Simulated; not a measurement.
Field-gradient calculation, with input and output: MnSi$_{15}$C$_{16}$ (charge −1) (part 1 of 2)

MnSi$_{15}$C$_{16}$ (defect cell, 32 atoms in the cell, total charge −1), computed with DFT, PBE, plane waves, PAW, spin-polarised.

Figures and captions count atoms from 1; the log counts them from 0 in places.

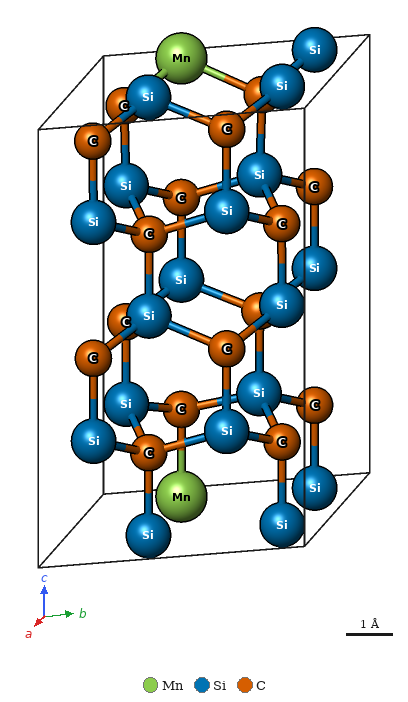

The structure as given in the input (ball-and-stick view of the cell of the calculation, seen slightly off an axis). An atom can appear more than once, as a periodic image. Near neighbours in the periodic cell (some may lie outside the picture): Mn has 4 C at 1.97 to 2.01 Å; Si has 4 C at 1.84 to 1.91 Å; C has 1 Mn at 1.97 to 2.01 Å and 3 Si at 1.84 to 1.86 Å; C has 4 Si at 1.87 to 1.91 Å.

Input file:
```yaml
crystal:
  lattice:
    - [6.152, 0.0, 0.0]
    - [-3.076, 5.327788284, 0.0]
    - [0.0, 0.0, 10.096]
  atoms:
    - { symbol: Mn, position: [0.1672368068, 0.3337593117, 0.0063439465], spin: 4.0 }
    - { symbol: Si, position: [0.1672287284, 0.3337418078, 0.500856859] }
    - { symbol: Si, position: [0.1688406366, 0.8345530778, 0.00168736] }
    - { symbol: Si, position: [0.1671134556, 0.8336860302, 0.5028422372] }
    - { symbol: Si, position: [0.6664161014, 0.3321222768, 0.0016872999] }
    - { symbol: Si, position: [0.6672760298, 0.3338430303, 0.5028419425] }
    - { symbol: Si, position: [0.6664161422, 0.8345590318, 0.0016866395] }
    - { symbol: Si, position: [0.6672776895, 0.8336900656, 0.5028418199] }
    - { symbol: Si, position: [0.3333624541, 0.1675942854, 0.2533312105] }
    - { symbol: Si, position: [0.3343395637, 0.1666112112, 0.7524562749] }
    - { symbol: Si, position: [0.3333610187, 0.6660133605, 0.2533302728] }
    - { symbol: Si, position: [0.3343416526, 0.6679900463, 0.7524551285] }
    - { symbol: Si, position: [0.8349426566, 0.1675955268, 0.2533299919] }
    - { symbol: Si, position: [0.8329699373, 0.1666138316, 0.7524582099] }
    - { symbol: Si, position: [0.8338833141, 0.6670656464, 0.2510807919] }
    - { symbol: Si, position: [0.8338787238, 0.6670674318, 0.752998134] }
    - { symbol: C, position: [0.1672245071, 0.3337306228, 0.2051435286] }
    - { symbol: C, position: [0.1672169967, 0.3337373649, 0.6887666456] }
    - { symbol: C, position: [0.1678576299, 0.8340527454, 0.190400813] }
    - { symbol: C, position: [0.1654441234, 0.8328496962, 0.6890406575] }
    - { symbol: C, position: [0.6668988977, 0.333093132, 0.1904024896] }
    - { symbol: C, position: [0.6680995866, 0.3355032956, 0.6890410889] }
    - { symbol: C, position: [0.6668987279, 0.8340539061, 0.1904010766] }
    - { symbol: C, position: [0.6680995474, 0.8328519724, 0.6890406822] }
    - { symbol: C, position: [0.3352852146, 0.1656799842, 0.4416884341] }
    - { symbol: C, position: [0.3401182839, 0.1608512425, 0.9359402346] }
    - { symbol: C, position: [0.3352839168, 0.6698609009, 0.4416888418] }
    - { symbol: C, position: [0.340122269, 0.6795438333, 0.9359338084] }
    - { symbol: C, position: [0.831110078, 0.1656843098, 0.4416888794] }
    - { symbol: C, position: [0.821444446, 0.1608563492, 0.9359385613] }
    - { symbol: C, position: [0.8338889476, 0.6670731788, 0.4391019668] }
    - { symbol: C, position: [0.8338855756, 0.6670753952, 0.9404164975] }
magnetization:
  spin_polarized: true
total_charge: -1
kpoints:
  mp_grid: { grid: [4, 4, 2] }
scf:
  occupations: { method: fermi_dirac, width: 0.01 }
  algorithm: density_mixing
hamiltonian:
  xc: pbe
  pseudopotentials: { kind: paw }
output:
  forces: true
  stress: true
  populations: true
  efg: { quadrupole_moments_barn: { Mn: 0.33 }, contact_densities: true }
```

Run on 4 threads of Arm Neoverse V2, 24 GiB of memory available, shared host.

Launch command:
```bash
dft run input.yaml --threads 4 --pin off --max-ram 8192MiB --backend cpu --events-out ev --progress --plain --runs-dir out
```

Log:
```
Warning: the atoms were moved onto the symmetric positions of the space group found under crystal.symmetry.tolerance 1.0e-5 (fractional; no operation is sought that the atoms, as they stand in a round, miss by more than twice it, and no atom is moved by as much as it), and the run uses the moved positions. Before a round's move an operation carried an atom to 8.94e-5 Å from where it should land, the largest such distance. Atom 16 (counting from 0) moved farthest, by 4.47e-5 Å; the longest move in fractions of the cell, of whichever atom, is 0.72 of the tolerance, in 1 round. To run the atoms as typed, lower crystal.symmetry.tolerance until the operations that they miss are no longer found, or set crystal.symmetry.detect: false (a key that needs symmetry detection or time reversal refuses this as the deck is read). The positions used, in the order of the run's atom list: position: [0.1672315842484375, 0.3337593117, 0.0063439465]; position: [0.1672228322984375, 0.3337418078, 0.500856859]; position: [0.1688436914984375, 0.8345560548, 0.0016869997499999998]; position: [0.1671148442484375, 0.8336880479, 0.5028420285499999]; position: [0.6664130667984375, 0.3321222768, 0.0016872999]; position: [0.6672734435484375, 0.3338430303, 0.5028419425]; position: [0.6664162200984375, 0.8345560548, 0.0016869997499999998]; position: [0.6672770604484375, 0.8336880479, 0.5028420285499999]; position: [0.3333595905484375, 0.1675949061, 0.2533306012]; position: [0.33434365739843747, 0.1666125214, 0.7524572424]; position: [0.3333586086484375, 0.6660133605, 0.2533302728]; position: [0.3343469515484375, 0.6679900463, 0.7524551285]; position: [0.8349391723484375, 0.1675949061, 0.2533306012]; position: [0.8329727207984374, 0.1666125214, 0.7524572424]; position: [0.8338847515984374, 0.6670656464, 0.2510807919]; position: [0.8338856442984375, 0.6670674318, 0.752998134]; position: [0.1672172397984375, 0.3337306228, 0.2051435286]; position: [0.1672206108484375, 0.3337373649, 0.6887666456]; position: [0.16785833244843745, 0.83405332575, 0.1904009448]; position: [0.16545020259843748, 0.8328508343000001, 0.68904066985]; position: [0.6668984943984375, 0.333093132, 0.1904024896]; position: [0.6681035761984374, 0.3355032956, 0.6890410889]; position: [0.6668988500984375, 0.83405332575, 0.1904009448]; position: [0.6681044884984375, 0.8328508343000001, 0.68904066985]; position: [0.3352816515984375, 0.165682147, 0.44168865675]; position: [0.3401170219484375, 0.16085379584999998, 0.9359393979499999]; position: [0.3352823788484375, 0.6698609009, 0.4416888418]; position: [0.3401238450484375, 0.6795438333, 0.9359338084]; position: [0.8311043521984375, 0.165682147, 0.44168865675]; position: [0.8214406306984374, 0.16085379584999998, 0.9359393979499999]; position: [0.8338885177984375, 0.6670731788, 0.4391019668]; position: [0.8338896259984375, 0.6670753952, 0.9404164975];
Engine: dft, aarch64-unknown-linux-gnu
Pseudopotentials: kind: paw
Pseudopotential: Mn, paw, valence charge 15, recommended cutoff 420 eV (normal), Mn.paw
Pseudopotential: Si, paw, valence charge 4, recommended cutoff 420 eV (normal), Si.paw
Pseudopotential: C, paw, valence charge 4, recommended cutoff 420 eV (normal), C.paw
Functional definition: PBE
  parameter kappa = 0.804
  parameter beta = 0.06672455060314922
  exchange = pbe_x(kappa = kappa, mu = beta*pi^2/3)
  correlation = pbe_c(beta = beta)
Crystal: 32 atoms, lattice volume = 330.912 Å³
Basis set: ecut = 420 eV, 6459 PW (Γ), exchange–correlation on 90×90×144 points (8 copies of the dense FFT grid, shifted against one another)
Bands: 104, of which v1, the nominal top of the filled ones, is band 70 counted from 1 (69 counted from 0)
Symmetry: 2 space group operations
Space group: Cm (ITA 8), of the structure as read, at distance tolerance 6.9e-5 Å
Magnetic group: BNS 8.32 (UNI 39), of the structure as read, at distance tolerance 6.9e-5 Å
k-points: 14 of 32 (time reversal used)
Non-local potential: Mn, projectors of the file, l = 0: 3, l = 1: 2, l = 2: 3, l = 3: 1
Non-local potential: Si, projectors of the file, l = 0: 2, l = 1: 2, l = 2: 2
Non-local potential: C, projectors of the file, l = 0: 2, l = 1: 2, l = 2: 1
PAW form: soft (Blöchl's): semilocal exchange-correlation on the pseudo side does not see the compensation charge
PAW one-centre angular grid: Mn, 590 points (default); XC on 64 Gauss nodes
PAW one-centre angular grid: Si, 110 points (default); XC on 64 Gauss nodes
PAW one-centre angular grid: C, 110 points (default); XC on 64 Gauss nodes
Initial density: superposition of atomic densities (chi_scale 0.1, normalization cell, long waves kept (reshape's long-wave potential 0.54 eV rms))
Starting moments: Σ|m| = 4 μB on 1 of 32 sites
Initial wavefunctions: pseudopotential atomic-orbital guess
Functional: x = pbe(κ = 0.804, μ = 0.2195149727645171), c = pbe(β = 0.06672455060314922)
SCF iter   1: F=—  HF=-17470.151547 eV  |F-HF|=—  |Δ(HF+E_count)|=         —  Δρ=7.41e-2 (↑7.37e-2 ↓7.41e-2)  dr2=9.15e1  dr2_m=7.22e-2  M=4.000 μB ∫|m|=4.114 μB  β_m=0.30  ethr=3.10e-3  ⟨swp⟩=6.0  Hψ=12889  notcnv=0  defer=268
Mixer restart at iter 1: flushing history
preconditioner: auto → Kerker (q_TF=auto, 2.364 Å⁻¹)  [metal: Δε(μ)=0.011 eV  Ē_g=12.375 eV  σ=0.010 eV  W_gap=0.27  n_scr=72 (ndim 8)  ℏωp=23.5 eV  f_vac=0.000  D(μ)=12.93/eV (n_scr^D=98)]
spin=Collinear: Kerker preconditioning applied to the charge; magnetization (m = ρ↑ − ρ↓) channel mixes plain (no charge-response kernel on spin).
SCF iter   2: F=—  HF=-17453.679212 eV  |F-HF|=—  |Δ(HF+E_count)|=    1.65e1  Δρ=4.66e-2 (↑4.58e-2 ↓4.66e-2)  dr2=3.82e1  dr2_m=4.54e-2  M=4.000 μB ∫|m|=4.141 μB  β_m=0.54  ethr=3.10e-3  ⟨swp⟩=3.0  Hψ=5436  notcnv=0  defer=777
preconditioner: auto → Resta (q_TF=auto, 2.364 Å⁻¹)  ε∞=4.8  [insulator: Δε(μ)=0.027 eV  Ē_g=12.030 eV  σ=0.010 eV  W_gap=0.59  n_scr=72 (ndim 8)  ℏωp=23.5 eV  f_vac=0.000  D(μ)=7.24/eV (n_scr^D=36)  ε∞_Penn≈4.8]
spin=Collinear: Resta preconditioning applied to the charge; magnetization (m = ρ↑ − ρ↓) channel mixes plain (no charge-response kernel on spin).
SCF iter   3: F=—  HF=-17443.566178 eV  |F-HF|=—  |Δ(HF+E_count)|=    1.01e1  Δρ=1.60e-2 (↑1.60e-2 ↓1.08e-2)  dr2=1.39e0  dr2_m=1.40e-1  M=4.000 μB ∫|m|=4.221 μB  β_m=0.64  ethr=3.10e-3  ⟨swp⟩=3.2  Hψ=5200  notcnv=0  defer=777
SCF iter   4: F=—  HF=-17443.356652 eV  |F-HF|=—  |Δ(HF+E_count)|=   2.10e-1  Δρ=8.60e-3 (↑8.60e-3 ↓6.27e-3)  dr2=7.54e-1  dr2_m=7.86e-3  M=4.000 μB ∫|m|=4.247 μB  β_m=0.59  ethr=9.96e-4  ⟨swp⟩=2.6  Hψ=5559  notcnv=0  defer=788
SCF iter   5: F=—  HF=-17443.256098 eV  |F-HF|=—  |Δ(HF+E_count)|=   1.01e-1  Δρ=3.25e-3 (↑3.25e-3 ↓2.00e-3)  dr2=7.72e-2  dr2_m=2.00e-3  M=4.000 μB ∫|m|=4.259 μB  β_m=0.57  ethr=5.39e-4  ⟨swp⟩=2.6  Hψ=5112  notcnv=0  defer=788
SCF iter   6: F=—  HF=-17443.266982 eV  |F-HF|=—  |Δ(HF+E_count)|=   1.09e-2  Δρ=9.87e-4 (↑8.71e-4 ↓9.87e-4)  dr2=1.10e-2  dr2_m=8.44e-5  M=4.000 μB ∫|m|=4.266 μB  β_m=0.77  ethr=5.51e-5  ⟨swp⟩=3.0  Hψ=5527  notcnv=0  defer=779
SCF iter   7: F=—  HF=-17443.273658 eV  |F-HF|=—  |Δ(HF+E_count)|=   6.68e-3  Δρ=3.06e-4 (↑2.27e-4 ↓3.06e-4)  dr2=8.19e-4  dr2_m=6.24e-5  M=4.000 μB ∫|m|=4.272 μB  β_m=0.83  ethr=7.83e-6  ⟨swp⟩=2.5  Hψ=5062  notcnv=0  defer=779
SCF iter   8: F=—  HF=-17443.274004 eV  |F-HF|=—  |Δ(HF+E_count)|=   3.46e-4  Δρ=2.17e-4 (↑2.17e-4 ↓8.85e-5)  dr2=2.71e-4  dr2_m=1.43e-5  M=4.000 μB ∫|m|=4.274 μB  β_m=0.90  ethr=5.85e-7  ⟨swp⟩=2.0  Hψ=5045  notcnv=0  defer=779
SCF iter   9: F=—  HF=-17443.274032 eV  |F-HF|=—  |Δ(HF+E_count)|=   2.87e-5  Δρ=8.48e-5 (↑8.48e-5 ↓5.45e-5)  dr2=6.05e-5  dr2_m=8.63e-7  M=4.000 μB ∫|m|=4.274 μB  β_m=0.89  ethr=1.94e-7  ⟨swp⟩=2.0  Hψ=3271  notcnv=0  defer=779
SCF iter  10: F=—  HF=-17443.274131 eV  |F-HF|=—  |Δ(HF+E_count)|=   9.87e-5  Δρ=8.51e-6 (↑7.74e-6 ↓8.51e-6)  dr2=9.66e-7  dr2_m=4.68e-9  M=4.000 μB ∫|m|=4.274 μB  β_m=0.87  ethr=4.32e-8  ⟨swp⟩=2.0  Hψ=4918  notcnv=0  defer=779
SCF iter  11: F=—  HF=-17443.274131 eV  |F-HF|=—  |Δ(HF+E_count)|=   1.26e-7  Δρ=3.70e-6 (↑3.70e-6 ↓1.80e-6)  dr2=7.36e-8  dr2_m=5.92e-9  M=4.000 μB ∫|m|=4.274 μB  β_m=0.93  ethr=6.90e-10  ⟨swp⟩=2.0  Hψ=4871  notcnv=0  defer=779
SCF iter  12: F=-17443.274131 eV  HF=-17443.274131 eV  |F-HF|=1.11e-8  |Δ(HF+E_count)|=   1.74e-8  Δρ=1.17e-6 (↑8.34e-7 ↓1.17e-6)  dr2=1.64e-8  dr2_m=1.79e-10  M=4.000 μB ∫|m|=4.274 μB  ethr=5.25e-11  ⟨swp⟩=12.1  Hψ=17735  notcnv=0
SCF 1 converged in 12 iterations: F = -17443.274131 eV  dr2 = 1.64e-8
  greatest PAW one-centre occupation: 1.001 electrons in one spin orbital (limit 2), on the Mn atom at site 0 (counted from 0), in its partial waves of l = 1
```

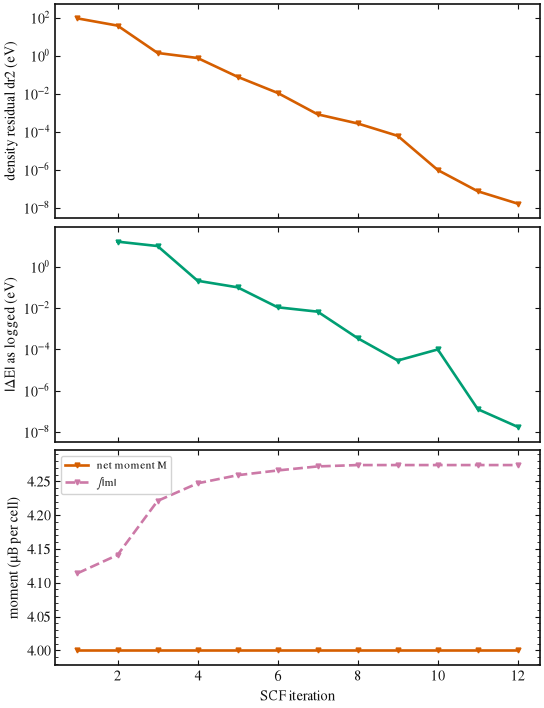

Convergence of the self-consistent field: density residual dr2, size of the energy change and magnetic moment against the SCF iteration. The residual falls at every step. The net moment stays at 4.0 μB per cell.

```
SCF converged after 12 iterations
Magnetization: 4.0000 μB (72.0000 up, 68.0000 down)
Absolute magnetization: 4.2753 μB (∫|ρ↑−ρ↓|, with the PAW one-centre terms)
Spin contamination: 0.1082 ħ² per cell (⟨S²⟩ above its minimum at these occupations)
Per-site moments (μB) at R_I (Å): [(2.8702186401797816, 0.8145459522179226), (0.0022841169957569067, 0.7787069144264713), (0.01352680383222038, 0.7678802190502172), (0.00176205756977798, 0.7728184580584408), (0.013525630021965974, 0.7678789749727339), (0.0017620337352177247, 0.7728134667326539), (0.01352680383222027, 0.7678802190502172), (0.0017620575697780392, 0.7728184580584408), (0.006277527527957508, 0.7573242282983761), (0.008381369575791189, 0.7645499710201391), (0.006277318204943095, 0.757333762804832), (0.008380485330303025, 0.7645370862446462), (0.006277527527957582, 0.7573242282983762), (0.00838136957579127, 0.7645499710201391), (0.001881825061138573, 0.7762589401476866), (0.001523617679931469, 0.775837443063122), (0.016599570446467916, 0.7573242282983761), (0.004328603802088665, 0.7810021446276737), (0.002291717167756739, 0.7762632505949048), (0.006187994076827086, 0.775451491465146), (0.0022921285562888275, 0.7762589401476866), (0.006187889855653284, 0.7754535495662089), (0.0022917171677566805, 0.776263250594905), (0.006187994076827118, 0.775451491465146), (0.00568462913703733, 0.772813466732654), (-0.026643335588934784, 0.7645499710201391), (0.005682622103524752, 0.7728194206058641), (-0.026635168199090446, 0.7645370862446462), (0.00568462913703729, 0.7728134667326539), (-0.026643335588934815, 0.7645499710201391), (0.004367073896813885, 0.7789610359075151), (0.004659660818165942, 0.7791016159734937)]
Free energy (F): -17443.274131 eV
Harris-Foulkes:  -17443.274131 eV  (|F-HF|=1.11e-8)
Internal energy: -17443.272435 eV  (E = F + TS)
E sigma→0 (E₀):  -17443.273283 eV
Entropy (-TS):   -0.001696 eV (-0.053 meV/atom)
Fermi energy:    11.348510 eV
--- Per-component energies (eV) ---
  E_band       = 176.473382
  E_kinetic    = 2453.014328
  E_local      = -4776.640141  (includes V_loc(G=0)·N_el)
  E_nonlocal   = 1054.633579
  E_hartree    = 1876.272391
  E_xc         = -1757.552392
  E_vxc        = -1862.810653  (∫ρ·V_xc dr)
  E_paw        = -10582.045716  (= ΣΔE_a)
  E_vpaw       = -444.262074  (= ΣTr[D̂ρ^β])
  E_aug_tail   = 0.000202  (compensation charges beyond the density's cutoff)
  E_ewald      = -5710.954686
  E_smearing   = -0.001696  (= −TS)
  E_closure    = -0.000000  (closes the sum)
  E_deformation_potential = -18.344107  (in the stress; not in F)
  Σ components = -17443.274131   (vs F -17443.274131, Δ=0.00e0)
--- Forces (eV/Å), atoms counted from 1 ---
  atom   1  Mn     0.00000000    -0.00040786     0.00956949
  atom   2  Si    -0.00000000    -0.00004384     0.00360800
  atom   3  Si    -0.00038835    -0.00032467     0.00155687
  atom   4  Si     0.00137090     0.00064673     0.00202683
  atom   5  Si    -0.00000000     0.00045789     0.00171599
  atom   6  Si    -0.00000000    -0.00112437     0.00217238
  atom   7  Si     0.00038835    -0.00032467     0.00155687
  atom   8  Si    -0.00137090     0.00064673     0.00202683
  atom   9  Si    -0.00595376     0.00319696    -0.00701112
  atom  10  Si     0.00124551    -0.00064156    -0.00151688
  atom  11  Si     0.00000000    -0.00675651    -0.00709633
  atom  12  Si     0.00000000     0.00110507    -0.00150641
  atom  13  Si     0.00595376     0.00319696    -0.00701112
  atom  14  Si    -0.00124551    -0.00064156    -0.00151688
  atom  15  Si     0.00000000     0.00032167    -0.00251464
  atom  16  Si     0.00000000     0.00015925     0.00184608
  atom  17  C     -0.00000000     0.00037794    -0.00022295
  atom  18  C     -0.00000000     0.00014736     0.00098779
  atom  19  C      0.00083924     0.00062418     0.00161808
  atom  20  C      0.00088737     0.00091242     0.00004644
  atom  21  C     -0.00000000    -0.00078373     0.00127048
  atom  22  C     -0.00000000    -0.00118116     0.00005887
  atom  23  C     -0.00083924     0.00062418     0.00161808
  atom  24  C     -0.00088737     0.00091242     0.00004644
  atom  25  C      0.00042367    -0.00047887    -0.00021709
  atom  26  C     -0.00126305     0.00059102     0.00039565
  atom  27  C      0.00000000     0.00041478    -0.00028683
  atom  28  C     -0.00000000    -0.00164991     0.00075748
  atom  29  C     -0.00042367    -0.00047887    -0.00021709
  atom  30  C      0.00126305     0.00059102     0.00039565
  atom  31  C      0.00000000    -0.00019280    -0.00041394
  atom  32  C      0.00000000     0.00010039    -0.00371108
  max |Σ_I F_I| component: 3.19e-5 eV/Å
--- Stress (GPa, compression-positive) ---
        2.726429       0.000000       0.000000
        0.000000       2.725238      -0.000642
        0.000000      -0.000642       5.169750
  P = ⅓ Tr σ = 3.5405 GPa (35.405 kbar)
```

The run behind this (32 atoms in its input) needed 49 s (wall time) on 4 threads of Arm Neoverse V2. The machine was shared, and the program was a development build.
